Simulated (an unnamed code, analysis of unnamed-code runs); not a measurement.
# Al_i (4-fold void) (+2) in a 56-atom cell of Al2ZnS4 (Fd-3m)

One charge state (+2) of a self-interstitial in Al2ZnS4 (Fd-3m), run in a cell of 56 host atoms with 1 Al put in.

Calculated with the unnamed code; plane-wave PAW DFT, PBEsol; relaxation and single points of a defect supercell at fixed charge in a uniform background.

## (1) Starting point

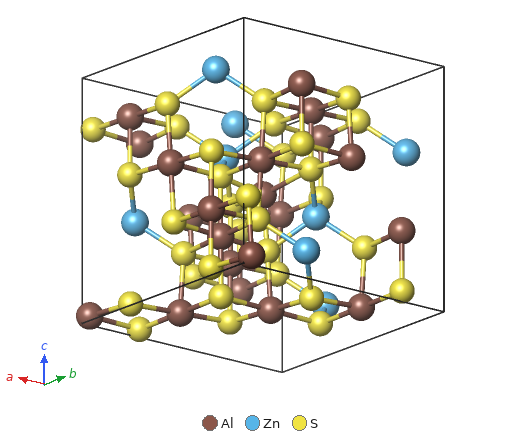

The cell as given, from a free direction (aluminium brown, zinc blue, sulfur yellow). Some periodic images of atoms are drawn too.

The cell holds 57 atoms: 17 Al, 8 Zn and 32 S. Cell: a = 9.974 Å, b = 9.974 Å, c = 9.974 Å, α = 90.0°, β = 90.0°, γ = 90.0°. It derives from Al2ZnS4 (space group Fd-3m). Nearest the centre at fractional (0.413, 0.125, 0.337): Al57 at 0.00 Å, S25 at 2.22 Å, S47 at 2.22 Å, Zn17 at 2.23 Å, Zn23 at 2.23 Å, S33 at 2.64 Å, S30 at 2.64 Å, Al11 at 2.99 Å. The cell carries charge +2.

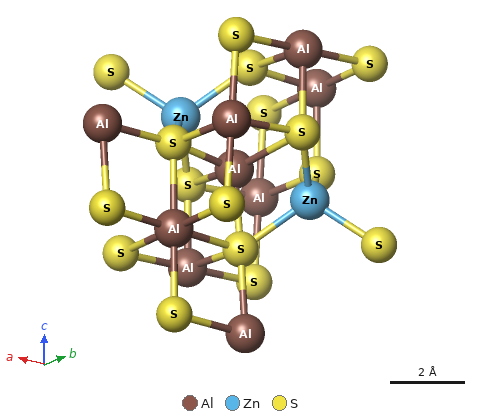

The atoms within 5 Å of the centre.

Screening for the image-charge correction: ε∞ = 6.54, ε0 = 11.03, from a response run on this crystal (DFPT, PBEsol) at that run's own cell.

The cell's shortest repeat is 10.0 Å.

Spin is on, and the cell's moment is fixed at 1 μB.

## (2) Relaxing the atoms, PBEsol

Random displacements of about 0.05 Å break the site symmetry at the start, so that the relaxation can reach a distorted minimum if there is one. Forces are taken at the zone centre alone. The cell holds 2 electrons fewer than the neutral one, with a uniform background that keeps it neutral on the whole. The electron count is odd, so at least one spin is unpaired; this run locks the moment at 1 μB.

Contents of qp2_M1.relax_smeared/input.yaml:

```yaml
crystal:
  lattice:
    - [9.97351626, 0.0, 0.0]
    - [0.0, 9.97351626, 0.0]
    - [0.0, 0.0, 9.97351626]
  atoms:
    - { symbol: Al, position: [0.375, 0.375, 0.625] }
    - { symbol: Al, position: [0.375, 0.875, 0.125] }
    - { symbol: Al, position: [0.875, 0.375, 0.125] }
    - { symbol: Al, position: [0.875, 0.875, 0.625] }
    - { symbol: Al, position: [0.375, 0.125, 0.875] }
    - { symbol: Al, position: [0.375, 0.625, 0.375] }
    - { symbol: Al, position: [0.875, 0.125, 0.375] }
    - { symbol: Al, position: [0.875, 0.625, 0.875] }
    - { symbol: Al, position: [0.125, 0.125, 0.625] }
    - { symbol: Al, position: [0.125, 0.625, 0.125] }
    - { symbol: Al, position: [0.625, 0.125, 0.125] }
    - { symbol: Al, position: [0.625, 0.625, 0.625] }
    - { symbol: Al, position: [0.125, 0.375, 0.875] }
    - { symbol: Al, position: [0.125, 0.875, 0.375] }
    - { symbol: Al, position: [0.625, 0.375, 0.375] }
    - { symbol: Al, position: [0.625, 0.875, 0.875] }
    - { symbol: Zn, position: [0.25, 0.25, 0.25] }
    - { symbol: Zn, position: [0.25, 0.75, 0.75] }
    - { symbol: Zn, position: [0.75, 0.25, 0.75] }
    - { symbol: Zn, position: [0.75, 0.75, 0.25] }
    - { symbol: Zn, position: [0.0, 0.0, 0.0] }
    - { symbol: Zn, position: [0.0, 0.5, 0.5] }
    - { symbol: Zn, position: [0.5, 0.0, 0.5] }
    - { symbol: Zn, position: [0.5, 0.5, 0.0] }
    - { symbol: S, position: [0.38407402, 0.11592598, 0.11592598] }
    - { symbol: S, position: [0.38407402, 0.61592598, 0.61592598] }
    - { symbol: S, position: [0.88407402, 0.11592598, 0.61592598] }
    - { symbol: S, position: [0.88407402, 0.61592598, 0.11592598] }
    - { symbol: S, position: [0.36592598, 0.36592598, 0.86592598] }
    - { symbol: S, position: [0.36592598, 0.86592598, 0.36592598] }
    - { symbol: S, position: [0.86592598, 0.36592598, 0.36592598] }
    - { symbol: S, position: [0.86592598, 0.86592598, 0.86592598] }
    - { symbol: S, position: [0.38407402, 0.38407402, 0.38407402] }
    - { symbol: S, position: [0.38407402, 0.88407402, 0.88407402] }
    - { symbol: S, position: [0.88407402, 0.38407402, 0.88407402] }
    - { symbol: S, position: [0.88407402, 0.88407402, 0.38407402] }
    - { symbol: S, position: [0.36592598, 0.13407402, 0.63407402] }
    - { symbol: S, position: [0.36592598, 0.63407402, 0.13407402] }
    - { symbol: S, position: [0.86592598, 0.13407402, 0.13407402] }
    - { symbol: S, position: [0.86592598, 0.63407402, 0.63407402] }
    - { symbol: S, position: [0.13407402, 0.36592598, 0.63407402] }
    - { symbol: S, position: [0.13407402, 0.86592598, 0.13407402] }
    - { symbol: S, position: [0.63407402, 0.36592598, 0.13407402] }
    - { symbol: S, position: [0.63407402, 0.86592598, 0.63407402] }
    - { symbol: S, position: [0.13407402, 0.13407402, 0.86592598] }
    - { symbol: S, position: [0.13407402, 0.63407402, 0.36592598] }
    - { symbol: S, position: [0.63407402, 0.13407402, 0.36592598] }
    - { symbol: S, position: [0.63407402, 0.63407402, 0.86592598] }
    - { symbol: S, position: [0.11592598, 0.38407402, 0.11592598] }
    - { symbol: S, position: [0.11592598, 0.88407402, 0.61592598] }
    - { symbol: S, position: [0.61592598, 0.38407402, 0.61592598] }
    - { symbol: S, position: [0.61592598, 0.88407402, 0.11592598] }
    - { symbol: S, position: [0.11592598, 0.11592598, 0.38407402] }
    - { symbol: S, position: [0.11592598, 0.61592598, 0.88407402] }
    - { symbol: S, position: [0.61592598, 0.11592598, 0.88407402] }
    - { symbol: S, position: [0.61592598, 0.61592598, 0.38407402] }
    - { symbol: Al, position: [0.413281, 0.125, 0.336719] }
  host:
    repeats: [1, 1, 1]
    atoms:
      - { symbol: Al, position: [0.375, 0.375, 0.625] }
      - { symbol: Al, position: [0.375, 0.875, 0.125] }
      # ... 54 more atoms of the perfect host
total_charge: 2
basis:
  ecutwfc: 420
  xc_grid: 2
hamiltonian:
  xc: pbesol
  pseudopotentials: { kind: paw, paw: { folder: soft_1 }, xc_functional: pbe }
kpoints:
  mp_grid: { grid: [1, 1, 1] }
magnetization:
  spin_polarized: true
  initial_magnetization: 1
  spin_locking: { lock_magnetization: hard }
scf:
  occupations: { method: fermi_dirac, width: 0.01 }
  max_iter: 80
output:
  forces: true
  charged_corrections:
    epsilon: 6.54
    static_epsilon: 11.03
    defect_position: [0.413281, 0.125, 0.336719]
relax:
  f_tol: 0.01
  max_steps: 80
  random_displacement: { amplitude: 0.05, seed: 640 }
checkpoint:
  write: "../qp2_M1.relax_smeared.run"
  compress: false
  write_wavefunctions: true
  write_every: 100000
```

Run with:

```bash
$ dft run input.yaml --threads 4 --pin off --max-ram 7536MiB --backend cpu --events-out ev --progress --plain --runs-dir out
```

Numbers of over 12 decimals in the logs are rounded to 6 here.

The log of the run:

```text
[... repeated set-up lines and file paths are left out, and long positions are rounded to six places ...]
Engine: dft, aarch64-unknown-linux-gnu
Pseudopotentials: kind: paw
Pseudopotential: Al, paw, valence charge 3, recommended cutoff 420 eV (normal), soft_1/Al.paw
Pseudopotential: Zn, paw, valence charge 12, recommended cutoff 420 eV (normal), soft_1/Zn.paw
Pseudopotential: S, paw, valence charge 6, recommended cutoff 420 eV (normal), soft_1/S.paw
Functional definition: PBEsol
  exchange = pbesol_x
  correlation = pbesol_c
Crystal: 57 atoms, lattice volume = 992.076 Å³
Basis set: ecut = 420 eV, 19381 PW (Γ), exchange–correlation on 144×144×144 points (8 copies of the dense FFT grid, shifted against one another)
Bands: 226, of which v1, the nominal top of the filled ones, is band 169 counted from 1 (168 counted from 0)
Symmetry: 1 space group operations
k-points: 1
Non-local potential: Al, projectors of the file, l = 0: 2, l = 1: 2, l = 2: 1
Non-local potential: Zn, projectors of the file, l = 0: 2, l = 1: 2, l = 2: 3, l = 3: 1
Non-local potential: S, projectors of the file, l = 0: 2, l = 1: 2, l = 2: 1
PAW form: soft (Blöchl's): semilocal exchange-correlation on the pseudo side does not see the compensation charge
PAW frozen core: Al, regenerated for the run's functional, and the local potential with it (the file was generated under x = pbe(κ = 0.804, μ = 0.219515), c = pbe(β = 0.066725))
PAW frozen core: Zn, regenerated for the run's functional, and the local potential with it (the file was generated under x = pbe(κ = 0.804, μ = 0.219515), c = pbe(β = 0.066725))
PAW frozen core: S, regenerated for the run's functional, and the local potential with it (the file was generated under x = pbe(κ = 0.804, μ = 0.219515), c = pbe(β = 0.066725))
PAW one-centre angular grid: Al, 110 points (default); XC on 64 Gauss nodes
PAW one-centre angular grid: Zn, 590 points (default); XC on 64 Gauss nodes
PAW one-centre angular grid: S, 110 points (default); XC on 64 Gauss nodes
Initial density: superposition of atomic densities (chi_scale 0.1, normalization cell, long waves kept (reshape's long-wave potential 0.14 eV rms))
Starting moments: Σ|m| = 1 μB on 57 of 57 sites
Initial wavefunctions: pseudopotential atomic-orbital guess
Functional: x = pbesol(κ = 0.804, μ = 0.123457), c = pbesol(β = 0.046)
SCF iter   1: F=—  HF=-63559.184378 eV  |F-HF|=—  |Δ(HF+E_count)|=         —  Δρ=3.12e-2 (↑3.03e-2 ↓3.12e-2)  dr2=2.77e1  dr2_m=2.74e-2  M=1.000 μB ∫|m|=1.006 μB  β_m=0.30  ethr=3.10e-3  ⟨swp⟩=10.0  Hψ=2622  notcnv=0  defer=38
preconditioner: auto → Resta (q_TF=auto, 2.279 Å⁻¹)  ε∞=4.7  [insulator: Δε(μ)=1.003 eV  Ē_g=11.326 eV  σ=0.010 eV  W_gap=1.00  n_scr=202 (ndim 8)  ℏωp=21.6 eV  f_vac=0.000  D(μ)=0.00/eV (n_scr^D=0)  ε∞_Penn≈4.7]
spin=Collinear: Resta preconditioning applied to the charge; magnetization (m = ρ↑ − ρ↓) channel mixes plain (no charge-response kernel on spin).
SCF iter   2: F=—  HF=-63553.248240 eV  |F-HF|=—  |Δ(HF+E_count)|=    5.94e0  Δρ=1.68e-2 (↑1.63e-2 ↓1.68e-2)  dr2=9.67e0  dr2_m=1.40e-2  M=1.000 μB ∫|m|=1.013 μB  β_m=0.46  ethr=3.10e-3  ⟨swp⟩=3.0  Hψ=806  notcnv=0  defer=106
SCF iter   3: F=—  HF=-63550.358387 eV  |F-HF|=—  |Δ(HF+E_count)|=    2.89e0  Δρ=6.10e-3 (↑5.89e-3 ↓6.10e-3)  dr2=1.27e0  dr2_m=2.40e-3  M=1.000 μB ∫|m|=1.056 μB  β_m=0.53  ethr=2.87e-3  ⟨swp⟩=2.5  Hψ=614  notcnv=0  defer=106
SCF iter   4: F=—  HF=-63550.200131 eV  |F-HF|=—  |Δ(HF+E_count)|=   1.58e-1  Δρ=2.85e-3 (↑2.69e-3 ↓2.85e-3)  dr2=1.72e-1  dr2_m=1.69e-4  M=1.000 μB ∫|m|=1.079 μB  β_m=0.77  ethr=3.76e-4  ⟨swp⟩=3.0  Hψ=811  notcnv=0  defer=106
SCF iter   5: F=—  HF=-63550.234452 eV  |F-HF|=—  |Δ(HF+E_count)|=   3.43e-2  Δρ=1.03e-3 (↑9.56e-4 ↓1.03e-3)  dr2=2.35e-2  dr2_m=5.34e-5  M=1.000 μB ∫|m|=1.089 μB  β_m=0.67  ethr=5.09e-5  ⟨swp⟩=3.0  Hψ=637  notcnv=0  defer=106
SCF iter   6: F=—  HF=-63550.229460 eV  |F-HF|=—  |Δ(HF+E_count)|=   4.99e-3  Δρ=5.16e-4 (↑4.60e-4 ↓5.16e-4)  dr2=5.14e-3  dr2_m=1.16e-5  M=1.000 μB ∫|m|=1.091 μB  β_m=0.57  ethr=6.96e-6  ⟨swp⟩=3.0  Hψ=807  notcnv=0  defer=106
SCF iter   7: F=—  HF=-63550.228656 eV  |F-HF|=—  |Δ(HF+E_count)|=   8.04e-4  Δρ=1.57e-4 (↑1.37e-4 ↓1.57e-4)  dr2=7.79e-4  dr2_m=4.05e-6  M=1.000 μB ∫|m|=1.091 μB  β_m=0.79  ethr=1.53e-6  ⟨swp⟩=2.0  Hψ=628  notcnv=0  defer=106
SCF iter   8: F=—  HF=-63550.230130 eV  |F-HF|=—  |Δ(HF+E_count)|=   1.47e-3  Δρ=4.14e-5 (↑3.26e-5 ↓4.14e-5)  dr2=6.03e-5  dr2_m=7.15e-7  M=1.000 μB ∫|m|=1.091 μB  β_m=0.83  ethr=2.31e-7  ⟨swp⟩=2.0  Hψ=627  notcnv=0  defer=106
SCF iter   9: F=—  HF=-63550.230173 eV  |F-HF|=—  |Δ(HF+E_count)|=   4.29e-5  Δρ=2.40e-5 (↑1.85e-5 ↓2.40e-5)  dr2=1.03e-5  dr2_m=9.85e-8  M=1.000 μB ∫|m|=1.091 μB  β_m=0.91  ethr=1.79e-8  ⟨swp⟩=2.0  Hψ=638  notcnv=0  defer=106
SCF iter  10: F=—  HF=-63550.230179 eV  |F-HF|=—  |Δ(HF+E_count)|=   6.25e-6  Δρ=1.52e-5 (↑1.50e-5 ↓1.52e-5)  dr2=4.75e-6  dr2_m=1.02e-9  M=1.000 μB ∫|m|=1.091 μB  β_m=0.70  ethr=7.42e-10  ⟨swp⟩=5.0  Hψ=1529  notcnv=0
SCF iter  11: F=-63550.230177 eV  HF=-63550.230177 eV  |F-HF|=7.22e-8  |Δ(HF+E_count)|=   2.05e-6  Δρ=2.89e-6 (↑2.87e-6 ↓2.89e-6)  dr2=2.20e-7  dr2_m=3.35e-10  M=1.000 μB ∫|m|=1.091 μB  ethr=7.42e-10  ⟨swp⟩=4.0  Hψ=1331  notcnv=0
SCF 1 converged in 11 iterations: F = -63550.230177 eV  dr2 = 2.20e-7
  greatest PAW one-centre occupation: 0.985 electrons in one spin orbital (limit 2), on the Zn atom at site 16 (counted from 0), in its partial waves of l = 2
relax step   1: F+E_penalty+E_count = -63550.23017716 eV  Δ(F+E_penalty+E_count) = +0.000e0 eV  max|allowed force component| = 2.456e0 eV/Å  Δτ_max = 0.0000 Å  (11 SCF iters, dr2 threshold 2.50e-6 eV, accepted)
[... the SCF cycles and remarks between the steps are left out from here to the last step ...]
relax step   2: F+E_penalty+E_count = -63551.79327675 eV  Δ(F+E_penalty+E_count) = -1.563e0 eV  max|allowed force component| = 1.350e0 eV/Å  Δτ_max = 0.1458 Å  (6 SCF iters, dr2 threshold 1.00e-4 eV, accepted)
relax step   3: F+E_penalty+E_count = -63552.45109201 eV  Δ(F+E_penalty+E_count) = -6.578e-1 eV  max|allowed force component| = 5.314e-1 eV/Å  Δτ_max = 0.2000 Å  (6 SCF iters, dr2 threshold 1.00e-4 eV, accepted)
relax step   4: F+E_penalty+E_count = -63552.57957100 eV  Δ(F+E_penalty+E_count) = -1.285e-1 eV  max|allowed force component| = 6.097e-2 eV/Å  Δτ_max = 0.2000 Å  (6 SCF iters, dr2 threshold 4.38e-5 eV, accepted)
relax step   5: F+E_penalty+E_count = -63552.58317043 eV  Δ(F+E_penalty+E_count) = -3.599e-3 eV  max|allowed force component| = 5.617e-3 eV/Å  Δτ_max = 0.0206 Å  (6 SCF iters, dr2 threshold 2.32e-7 eV, accepted)
iter 1 solved again at ethr=3.07e-11 eV; its pass at ethr=3.10e-3 eV (dr2=1.03e-7 eV) is discarded
SCF iter   1: F=—  HF=-63552.583170 eV  |F-HF|=—  |Δ(HF+E_count)|=         —  Δρ=1.65e-6 (↑1.65e-6 ↓1.56e-6)  dr2=1.03e-7  dr2_m=6.06e-10  M=1.000 μB ∫|m|=1.096 μB  β_m=0.30  ethr=3.07e-11  ⟨swp⟩=1.0  Hψ=1254  notcnv=0  defer=106
iter 2 did not close the SCF: its close was put off for a magnetic moment that had not settled (scf_convergence_deferred on its scf_iter line)
SCF iter   2: F=-63552.583170 eV  HF=-63552.583170 eV  |F-HF|=5.82e-10  |Δ(HF+E_count)|=   3.57e-9  Δρ=1.14e-6 (↑1.14e-6 ↓1.11e-6)  dr2=5.64e-8  dr2_m=3.53e-10  M=1.000 μB ∫|m|=1.096 μB  β_m=0.56  ethr=2.97e-11  ⟨swp⟩=2.0  Hψ=1100  notcnv=0
SCF iter   3: F=-63552.583170 eV  HF=-63552.583170 eV  |F-HF|=4.51e-9  |Δ(HF+E_count)|=   7.65e-9  Δρ=5.54e-7 (↑5.54e-7 ↓5.34e-7)  dr2=1.10e-8  dr2_m=3.63e-11  M=1.000 μB ∫|m|=1.096 μB  ethr=1.67e-11  ⟨swp⟩=2.0  Hψ=1256  notcnv=0
SCF 6 converged in 3 iterations: F = -63552.583170 eV  dr2 = 1.10e-8
relax step   6: F+E_penalty+E_count = -63552.58317045 eV  Δ(F+E_penalty+E_count) = -2.282e-8 eV  max|allowed force component| = 5.675e-3 eV/Å  Δτ_max = 0.0000 Å  (3 SCF iters, accepted)
NSCF: frozen V_eff on 1 k-points
the band table was solved once a step of the walk had ended and its energy, with any forces and stress, was formed, with the checks that follow a solve (2307 applications of the Hamiltonian). They found nothing against the state; [...]
SCF converged after 3 iterations
Magnetization: 1.0000 μB (169.0000 up, 168.0000 down)
Absolute magnetization: 1.0990 μB (∫|ρ↑−ρ↓|, with the PAW one-centre terms)
Spin contamination: 0.0008 ħ² per cell (⟨S²⟩ above its minimum at these occupations)
Per-site moments (μB) at R_I (Å): [(0.00261842, 0.977897), (0.00261771, 0.977825), (0.00153228, 0.977329), [... 54 left out ...]
Free energy (F): -63552.583170 eV
Harris-Foulkes:  -63552.583170 eV  (|F-HF|=4.51e-9)
Internal energy: -63552.583170 eV  (E = F + TS)
E sigma→0 (E₀):  -63552.583170 eV
Fermi energy:    7.926289 (↑ 8.291062, ↓ 7.217698) eV
--- Per-component energies (eV) ---
  E_band       = 359.906320
  E_kinetic    = 5009.567346
  E_local      = -22129.852624  (includes V_loc(G=0)·N_el)
  E_nonlocal   = 7821.662204
  E_hartree    = 8477.614718
  E_xc         = -4093.969868
  E_vxc        = -3579.937620  (∫ρ·V_xc dr)
  E_paw        = -41589.734236  (= ΣΔE_a)
  E_vpaw       = -3716.767077  (= ΣTr[D̂ρ^β])
  E_aug_tail   = -0.001946  (compensation charges beyond the density's cutoff)
  E_ewald      = -17056.555355
  E_core_change = 8.686591  (= ΣΔE_core)
  E_smearing   = -0.000000  (= −TS)
  E_closure    = 0.000000  (closes the sum)
  E_deformation_potential = 27.263364  (in the stress; not in F)
  Σ components = -63552.583170   (vs F -63552.583170, Δ=0.00e0)
--- Forces (eV/Å), atoms counted from 1 ---
  atom   1  Al    -0.00009977    -0.00187446    -0.00243278
  atom   2  Al    -0.00037977     0.00093602     0.00289736
  [... 8 atoms left out ...]
  atom  11  Al    -0.00311204    -0.00081527     0.00244104
  [... 5 atoms left out ...]
  atom  17  Zn    -0.00193161     0.00419496    -0.00567475
  [... 5 atoms left out ...]
  atom  23  Zn     0.00488151    -0.00494721     0.00231069
  [... 1 atom left out ...]
  atom  25  S     -0.00229496     0.00362022     0.00402317
  [... 4 atoms left out ...]
  atom  30  S      0.00246538     0.00230191     0.00189957
  [... 2 atoms left out ...]
  atom  33  S     -0.00325974    -0.00351580    -0.00340045
  [... 3 atoms left out ...]
  atom  37  S      0.00299467    -0.00218896    -0.00442425
  [... 9 atoms left out ...]
  atom  47  S     -0.00443791    -0.00328885     0.00170454
  [... 5 atoms left out ...]
  atom  53  S      0.00221072     0.00159473    -0.00304035
  [... 3 atoms left out ...]
  atom  57  Al    -0.00033567     0.00126536     0.00122493
  max |Σ_I F_I| component: 7.88e-6 eV/Å
--- Charged-cell corrections in eV (Makov–Payne, q = +2.000 e, ε = 11.030) ---
  F (periodic)     = -63552.583170  (uncorrected; the corrections below are reported, never added to it)
  E_corr1          = +0.742785  (monopole, q²α_M/2εL)
  F Makov-Payne    = -63551.840386  (F + E_corr1; no measured alignment; for a localised charge, not one spread in a band: unchecked)
  no potential alignment in this run, which stands beside a crystal: run the host's input off dft write-host-input, and read the two finished runs by dft place-levels (neither reads a slab, a wire or a sheet, whose cell leaves a vacuum)
--- Band table (eV) ---
  k-point 0 ↑: bands = ["-7.6308", "-6.8599", "-6.7903", "-6.7716", [... 218 left out ...] "13.6043", "13.6045", "13.6994", "13.6995"]
  k-point 0 ↓: bands = ["-7.6115", "-6.8438", "-6.7824", "-6.7601", [... 218 left out ...] "13.6164", "13.6167", "13.7401", "13.7402"]
--- Relaxed structure (6 steps of the walk, 6 accepted, 0 SCFs on fresh bases) ---
  F+E_penalty+E_count = -63552.58317045 eV   max|allowed force component| = 5.675e-3 eV/Å
  atoms:
    - { symbol: Al, position: [0.375454, 0.378992, 0.628797] }
    - { symbol: Al, position: [0.375445, 0.870641, 0.120413] }
    [... 8 atoms left out ...]
    - { symbol: Al, position: [0.629619, 0.124812, 0.120409] }
    [... 5 atoms left out ...]
    - { symbol: Zn, position: [0.228180, 0.271974, 0.227708] }
    [... 5 atoms left out ...]
    - { symbol: Zn, position: [0.522462, -0.022180, 0.521963] }
    [... 1 atom left out ...]
    - { symbol: S, position: [0.380972, 0.119247, 0.125930] }
    [... 4 atoms left out ...]
    - { symbol: S, position: [0.369888, 0.876128, 0.369073] }
    [... 2 atoms left out ...]
    - { symbol: S, position: [0.381064, 0.373446, 0.380240] }
    [... 3 atoms left out ...]
    - { symbol: S, position: [0.369790, 0.130436, 0.623322] }
    [... 9 atoms left out ...]
    - { symbol: S, position: [0.624148, 0.130371, 0.369069] }
    [... 5 atoms left out ...]
    - { symbol: S, position: [0.126777, 0.119191, 0.380259] }
    [... 3 atoms left out ...]
    - { symbol: Al, position: [0.375573, 0.124640, 0.374344] }
```

The job ended after 68 s (4 threads of Arm Neoverse V1, shared host; peak memory 1.6 GiB).

The steps of the relaxation:

| step | energy less that of the first step (eV) | largest force component (eV/Å) |
| --- | --- | --- |
| 1 | 0.0000 | 2.4564 |
| 2 | -1.5631 | 1.3496 |
| 3 | -2.2209 | 0.5314 |
| 4 | -2.3494 | 0.0610 |
| 5 | -2.3530 | 0.0056 |
| 6 | -2.3530 | 0.0057 |

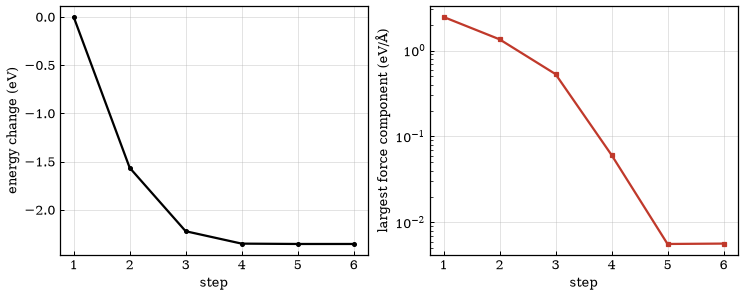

Energy and largest force along the relaxation.

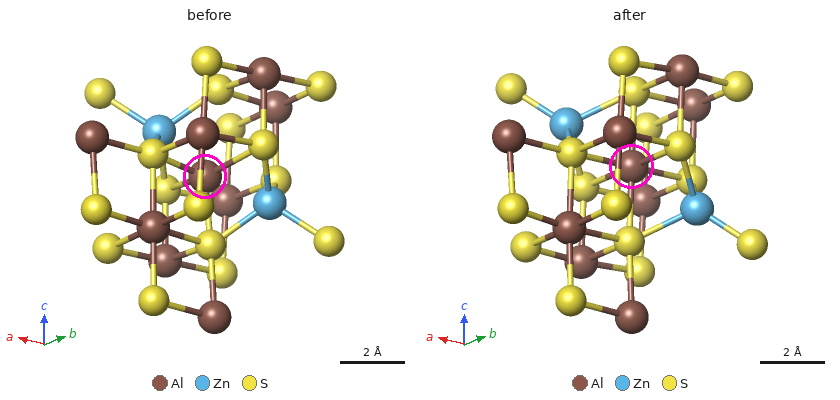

Before and after: the atoms that start within 5 Å of the centre. Al57, which moves most, is ringed if it is among them.

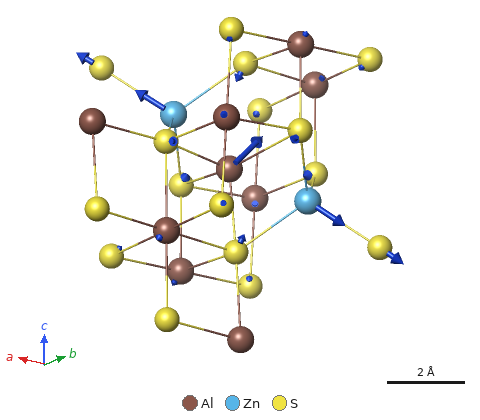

Displacements in the relaxation from the typed sites near the centre, exaggerated, the mean shift taken out; the longest in the cell stands for 0.53 Å.

The atoms that moved most (Å, from the sites as typed, ahead of the random displacement, the mean shift of all atoms taken out):

| atom | dx | dy | dz | length |
| --- | --- | --- | --- | --- |
| Al57 | -0.374 | -0.002 | 0.372 | 0.528 |
| Zn23 | 0.226 | -0.219 | 0.216 | 0.382 |
| Zn17 | -0.215 | 0.221 | -0.225 | 0.382 |
| S44 | 0.131 | -0.124 | 0.118 | 0.215 |
| S49 | -0.118 | 0.124 | -0.131 | 0.215 |
| S53 | 0.111 | 0.035 | -0.041 | 0.123 |
| S37 | 0.041 | -0.034 | -0.110 | 0.122 |
| S30 | 0.042 | 0.104 | 0.029 | 0.115 |

The largest force component ends at 0.0057 eV/Å, within the tolerance of 0.01 eV/Å. The energy fell by 2.35 eV, counted from the randomly displaced start.

Neighbours of Al57 at the end:

| atom | distance (Å) |
| --- | --- |
| S25 | 2.479 |
| S30 | 2.480 |
| S47 | 2.480 |
| S53 | 2.483 |
| S33 | 2.483 |
| S37 | 2.485 |
| Zn23 | 2.541 |
| Zn17 | 2.541 |

(Part 1 of 2 ends here.)

[Logs are printed without paths, hosts, clocks, repeated set-up lines and the standing remarks that a program may print on its own settings, such as how far it seeks lower states.]

[Hosts, paths, dates, database ids (printed as entryN), source tags and the programs' standing remarks are cut or masked in the printed files.]

[A defect's name tells the site on which it was built; relaxed atoms can leave that site.]

[For some hosts the program warned that the k-mesh of the response run may be too coarse for force constants and the static dielectric constant; such warnings are not shown here.]
